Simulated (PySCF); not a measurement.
# CH4O2Se (SMILES C[Se](=O)O): PBE/aug-cc-pVDZ

What is the vertical singlet–triplet gap of CH4O2Se at PBE/aug-cc-pVDZ? The job is set up through a Python script.

The results are computed with PySCF 2.14.0.

## 1. The molecule

CH4O2Se: 8 atoms, total charge 0, spin state singlet. SMILES: `C[Se](=O)O`. Geometry: a GFN2-xTB relaxation, a rough one for these elements and not checked as a minimum. This is one conformer, not always the lowest.

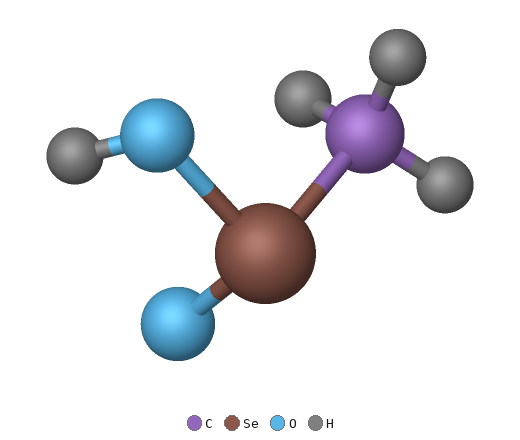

The structure, seen from a chosen angle (carbon purple, selenium brown, oxygen blue, hydrogen grey).

## 2. The energy at PBE/aug-cc-pVDZ

Input file input.py:

```python
# C[Se](=O)O
from pyscf import gto, dft

molecule = gto.M(
    atom='''
C    0.351780   0.972630  -0.448290
Se   0.096800  -0.253260   1.066440
O    1.103100  -1.443230   0.767020
O   -1.467030  -0.945000   0.472690
H    1.220910   1.592900  -0.245680
H   -0.537050   1.583550  -0.555110
H    0.521750   0.362730  -1.332110
H   -1.290260  -1.870320   0.275050
''',
    verbose=3,
    max_memory=1860,
    basis='aug-cc-pvdz',
    charge=0,
)

ks = dft.RKS(molecule)
ks.xc = 'pbe'
ks.conv_tol = 1e-10
ks.grids.level = 2
ks.kernel()
if not ks.converged:
    ks = ks.newton().run(ks.mo_coeff, ks.mo_occ)

etot = ks.e_tot
print('E(%s) = %.9f' % ('PBE', etot))
```

Command:

```console
$ OMP_NUM_THREADS=1 python input.py
```

Standard output:

```text
converged SCF energy = -2591.89548045364
E(PBE) = -2591.895480454
```

Run time: 16 s. Hardware: 1 thread of Arm Neoverse V1, shared host; peak memory 0.87 GiB.

## 3. The triplet

Input file mol.xyz:

```xyz
8
CH4O2Se
C      0.351780     0.972630    -0.448290
Se     0.096800    -0.253260     1.066440
O      1.103100    -1.443230     0.767020
O     -1.467030    -0.945000     0.472690
H      1.220910     1.592900    -0.245680
H     -0.537050     1.583550    -0.555110
H      0.521750     0.362730    -1.332110
H     -1.290260    -1.870320     0.275050
```

Input file input.py:

```python
from pyscf import gto, dft

mol = gto.M(
    atom='mol.xyz',
    max_memory=1860,
    spin=2,
    verbose=4,
    basis='aug-cc-pvdz',
)

mf = dft.UKS(mol, xc='pbe')
mf.grids.level = 2
mf.conv_tol = 1e-10
mf.kernel()
if not mf.converged:
    mf = mf.newton().run(mf.mo_coeff, mf.mo_occ)

energy = mf.e_tot
print('E(%s) = %.9f' % ('PBE', energy))
```

Command:

```console
$ OMP_NUM_THREADS=1 python input.py
```

Standard output:

```text
PySCF version 2.14.0

[INPUT] num. atoms = 8
[INPUT] num. electrons = 60
[INPUT] charge = 0
[INPUT] spin (= nelec alpha-beta = 2S) = 2
[INPUT] symmetry False subgroup None
[INPUT] Mole.unit = angstrom
[INPUT] Symbol           X                Y                Z      unit          X                Y                Z       unit  Magmom
[INPUT]  1 C      0.351780000000   0.972630000000  -0.448290000000 AA    0.664767856099   1.838004320536  -0.847145324381 Bohr   0.0
[INPUT]  2 Se     0.096800000000  -0.253260000000   1.066440000000 AA    0.182925488858  -0.478592038307   2.015279528281 Bohr   0.0
[INPUT]  3 O      1.103100000000  -1.443230000000   0.767020000000 AA    2.084556888008  -2.727309434756   1.449457732064 Bohr   0.0
[INPUT]  4 O     -1.467030000000  -0.945000000000   0.472690000000 AA   -2.772284916521  -1.785791187714   0.893254641821 Bohr   0.0
[INPUT]  5 H      1.220910000000   1.592900000000  -0.245680000000 AA    2.307185522743   3.010144743820  -0.464267914283 Bohr   0.0
[INPUT]  6 H     -0.537050000000   1.583550000000  -0.555110000000 AA   -1.014877415198   2.992475804555  -1.049005869007 Bohr   0.0
[INPUT]  7 H      0.521750000000   0.362730000000  -1.332110000000 AA    0.985964605492   0.685460357163  -2.517323067794 Bohr   0.0
[INPUT]  8 H     -1.290260000000  -1.870320000000   0.275050000000 AA   -2.438238029481  -3.534392565297   0.519769170562 Bohr   0.0

nuclear repulsion = 310.544596916486
number of shells = 53
number of NR pGTOs = 235
number of NR cGTOs = 141
basis = aug-cc-pvdz
ecp = {}

******** <class 'pyscf.dft.uks.UKS'> ********
method = UKS
initial guess = minao
damping factor = 0
level_shift factor = 0
DIIS = <class 'pyscf.scf.diis.CDIIS'>
diis_start_cycle = 1
diis_space = 8
diis_damp = 0
SCF conv_tol = 1e-10
SCF conv_tol_grad = None
SCF max_cycles = 50
direct_scf = True
direct_scf_tol = 1e-13
number electrons alpha = 31  beta = 29
XC library pyscf.dft.libxc version 7.0.0
    S. Lehtola, C. Steigemann, M. J.T. Oliveira, and M. A.L. Marques.,  SoftwareX 7, 1–5 (2018)
XC functionals = pbe
    J. P. Perdew, K. Burke, and M. Ernzerhof.,  Phys. Rev. Lett. 77, 3865 (1996)
    J. P. Perdew, K. Burke, and M. Ernzerhof.,  Phys. Rev. Lett. 78, 1396 (1997)
    J. P. Perdew, K. Burke, and M. Ernzerhof.,  Phys. Rev. Lett. 77, 3865 (1996)
    J. P. Perdew, K. Burke, and M. Ernzerhof.,  Phys. Rev. Lett. 78, 1396 (1997)
radial grids:
    Treutler-Ahlrichs [JCP 102, 346 (1995); DOI:10.1063/1.469408] (M4) radial grids

becke partition: Becke, JCP 88, 2547 (1988); DOI:10.1063/1.454033
pruning grids: <function nwchem_prune>
grids dens level: 2
symmetrized grids: False
atomic radii adjust function: <function treutler_atomic_radii_adjust>
small_rho_cutoff = 0
Set gradient conv threshold to 1e-05
tot grids = 68192
init E= -2591.46985366911
[... the frontier-level lines of each cycle are left out ...]


cycle= 1 E= -2591.45982631684  delta_E= 0.01  |g|= 0.822  |ddm|=  2.7


cycle= 2 E= -2587.96901848956  delta_E= 3.49  |g|= 2.59  |ddm|= 4.31


cycle= 3 E= -2591.49754474277  delta_E= -3.53  |g|= 0.706  |ddm|= 4.13


cycle= 4 E= -2591.55763993743  delta_E= -0.0601  |g|= 0.646  |ddm|= 1.19


cycle= 5 E= -2591.72614732425  delta_E= -0.169  |g|= 0.192  |ddm|= 0.885


cycle= 6 E= -2591.74214187636  delta_E= -0.016  |g|= 0.087  |ddm|= 0.369


cycle= 7 E= -2591.74594404776  delta_E= -0.0038  |g|= 0.0146  |ddm|= 0.111


cycle= 8 E= -2591.74605763933  delta_E= -0.000114  |g|= 0.00431  |ddm|= 0.0343


cycle= 9 E= -2591.74606427736  delta_E= -6.64e-06  |g|= 0.00265  |ddm|= 0.0101


cycle= 10 E= -2591.74606658915  delta_E= -2.31e-06  |g|= 0.00153  |ddm|= 0.00358


cycle= 11 E= -2591.74606783488  delta_E= -1.25e-06  |g|= 0.000136  |ddm|= 0.00263


cycle= 12 E= -2591.74606784911  delta_E= -1.42e-08  |g|= 4.38e-05  |ddm|= 0.000543


cycle= 13 E= -2591.74606784984  delta_E= -7.31e-10  |g|= 2.19e-05  |ddm|= 9.12e-05


cycle= 14 E= -2591.74606785004  delta_E= -1.96e-10  |g|= 1.47e-05  |ddm|= 7.06e-05


cycle= 15 E= -2591.74606785013  delta_E= -9.55e-11  |g|= 5.97e-06  |ddm|= 3.76e-05


Extra cycle  E= -2591.74606784968  delta_E= 4.54e-10  |g|= 3.15e-05  |ddm|= 3.95e-05
converged SCF energy = -2591.74606784968  <S^2> = 2.0032675  2S+1 = 3.0021776
E(PBE) = -2591.746067850
```

Run time: 28 s. Hardware: 1 thread of Arm Neoverse V1, shared host; peak memory 0.89 GiB.

## 4. Outcome

Level: PBE/aug-cc-pVDZ.

| quantity | value |
| --- | --- |
| singlet: total energy | -2591.89548 Eh |
| singlet: dipole moment | 2.27 D |
| singlet: HOMO energy | -6.02 eV |
| singlet: LUMO energy | -1.80 eV |
| singlet: HOMO–LUMO gap | 4.23 eV |
| triplet: total energy | -2591.74607 Eh |
| triplet: dipole moment | 2.38 D |
| triplet: HOMO energy (highest over α and β) | -2.21 eV |
| triplet: ⟨S²⟩ | 2.003 |
| vertical energy of the triplet above the singlet | 4.066 eV |

At this shape the triplet lies 4.07 eV (94 kcal/mol) above the singlet. Mulliken charges (triplet) run from -0.67 on O3 to +1.06 on Se2; in a basis this large or diffuse they mean little.
